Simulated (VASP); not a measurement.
# The band structure of MoSe₂ by AM05 and TB-mBJ

MoSe₂ in the hexagonal space group P6₃/mmc; a = 3.265 Å and c = 13.769 Å. The same cell and path were run with AM05 and TB-mBJ in VASP. Each set has its zero at its own valence-band top.

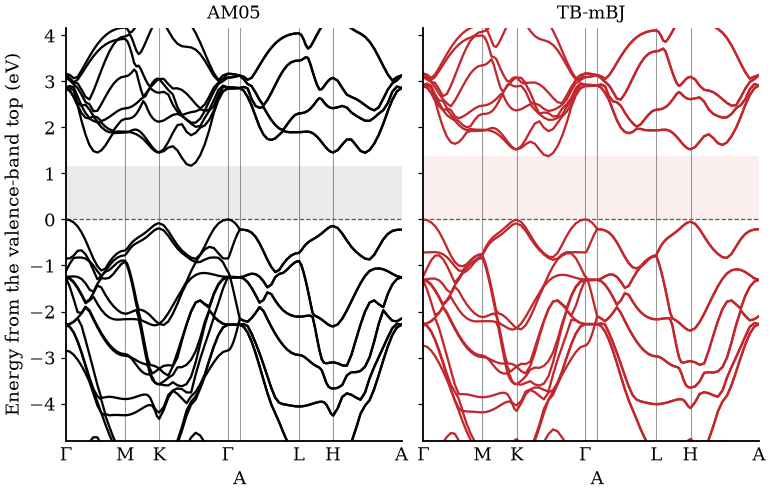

| functional | gap on the path (eV) | smallest vertical gap (eV) | valence top | conduction bottom |
| --- | --- | --- | --- | --- |
| AM05 | 1.17 | 1.54 | Γ | between K and Γ (about 47 % of the way from K) |
| TB-mBJ | 1.38 | 1.53 | Γ | between K and Γ (about 47 % of the way from K) |

TB-mBJ gives the widest gap on this path, 1.38 eV, and AM05 the narrowest, 1.17 eV: 0.21 eV apart. Both band edges stay at the same points. The run leaves out spin–orbit coupling, which splits some of these bands by up to a few tenths of an eV.

Unless a measurement is named, the values are calculated.

What the underlying runs cost (VASP, SCF and bands, MoSe2, 6 atoms, k-mesh 8×8×2, cutoff 400 eV), all on 4 MPI ranks of Intel Xeon Platinum 8375C at 2.90GHz (Ice Lake), shared host:

| level | wall time |
| --- | --- |
| AM05 | 1.7 min |
| TB-mBJ | 4.5 min |
